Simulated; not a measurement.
# V_C(1) in SiC: formation energy and charge states

A C vacancy (V_C(1)) in SiC (P6₃mc), in a supercell of 108 atoms, by PBEsol, at geometries from r²SCAN. The number in brackets tells inequivalent sites apart, in the order of the run's input. Zero on the horizontal axis is the valence edge.

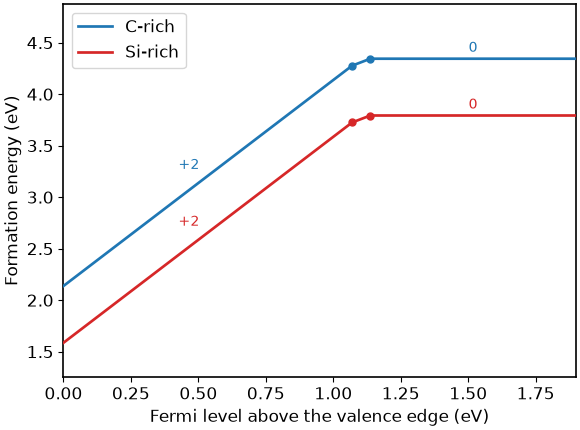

As the Fermi level rises through the gap, the lowest state goes +2 → +1 → 0. The transition levels are ε(+2/+1) = 1.07 eV and ε(+1/0) = 1.14 eV above the valence edge. The range of +1 is narrower than the shift that the finite-size corrections give these levels, so it is uncertain. Going from C-rich to Si-rich conditions lowers all formation energies by 0.55 eV and leaves the transition levels where they are. Compounds other than the host aren't considered in these limits. Charge states from +2 to −2 were run. In charge state −2 carriers would sit in a band of the host, so it is left out. Charged states carry corrections for the periodic images and the potential's zero, of up to 0.40 eV. The gap of 1.90 eV is that of PBEsol, which is as a rule too small; with a hybrid functional levels can move by several tenths of an eV too.

Values given without a source come from calculations.

Wall times in the study that this comes from, which may hold more runs than are used here, all on 4 threads of Arm Neoverse V2, shared host:

| run | level | formula | atoms | charge | k-mesh | cutoff | wall time |
| --- | --- | --- | --- | --- | --- | --- | --- |
| SCF | PBEsol | Si54C53 | 107 | -2 | 2×2×2 | 420 eV | 2.1 min |
| SCF and fields at the nuclei | PBEsol, spin-polarised | Si54C53 | 107 | -2 | 2×2×2 | 420 eV | 4.5 min |
| SCF and fields at the nuclei | PBEsol, spin-polarised | Si54C53 | 107 | -1 | 2×2×2 | 420 eV | 4.3 min |
| SCF | PBEsol | Si54C53 | 107 | 0 | 2×2×2 | 420 eV | 2 min |
| SCF and fields at the nuclei | PBEsol, spin-polarised | Si54C53 | 107 | 0 | 2×2×2 | 420 eV | 4.8 min |
| SCF and fields at the nuclei | PBEsol, spin-polarised | Si54C53 | 107 | +1 | 2×2×2 | 420 eV | 5.1 min |
| SCF | PBEsol | Si54C53 | 107 | +2 | 2×2×2 | 420 eV | 2 min |
| SCF and fields at the nuclei | PBEsol, spin-polarised | Si54C53 | 107 | +2 | 2×2×2 | 420 eV | 4.9 min |
| SCF | PBEsol | SiC | 108 | 0 | 2×2×2 | 420 eV | 84 s |
| SCF and bands | PBEsol | SiC | 12 | 0 | 10×10×2 | 420 eV | 39 s |
| place-levels (post-processing) | PBEsol | Si54C53 | 107 | 0 | – | – | 0.62 s |

Each time is that of one step. Some steps read the files of earlier runs, which need not all be listed here.
